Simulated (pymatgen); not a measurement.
# Mo₃Si: X-ray and neutron lines compared

Mo₃Si, cubic, space group Pm3̄n (No. 223), with a = 4.889 Å. Both patterns were computed from this one structure by kinematic theory, for Cu Kα₁ radiation (1.5406 Å) and neutrons of 1.494 Å (nuclear scattering alone). The axis d doesn’t depend on the wavelength, so lines of the same planes stand at the same place.

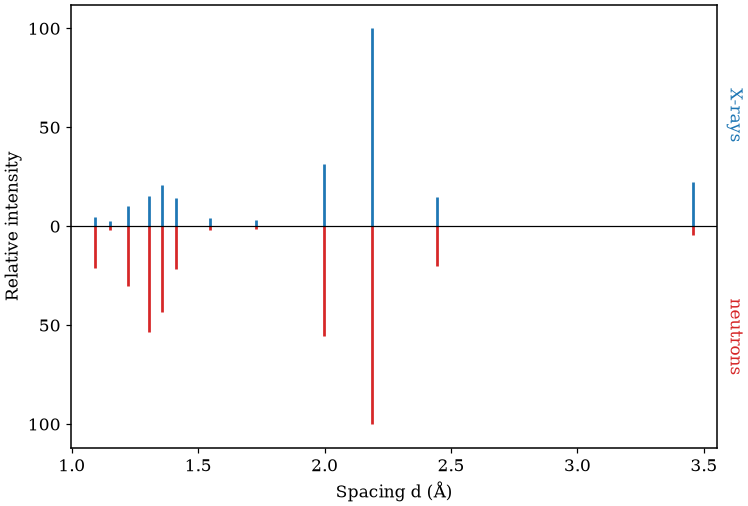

(210), at d = 2.186 Å, is the strongest line with both in the range shown. (321) goes from 15 % with X-rays to 54 % with neutrons. X-rays scatter from electrons, so Mo with 42 of them outweighs Si with 14, and the atoms' scattering falls off towards small d. Neutrons scatter from nuclei, without such a fall-off, and with scattering lengths that have nothing to do with the number of electrons: 6.7 fm for Mo and 4.1 fm for Si. Both patterns are scaled to their strongest line in the range shown; lines under about 0.5 % are missing.

Run times and hardware (pymatgen, SiMo3), all on 1 thread of Arm Neoverse V2, shared host:

| run | wall time |
| --- | --- |
| X-ray powder pattern | 1.2 s |
| neutron powder pattern | 1.2 s |
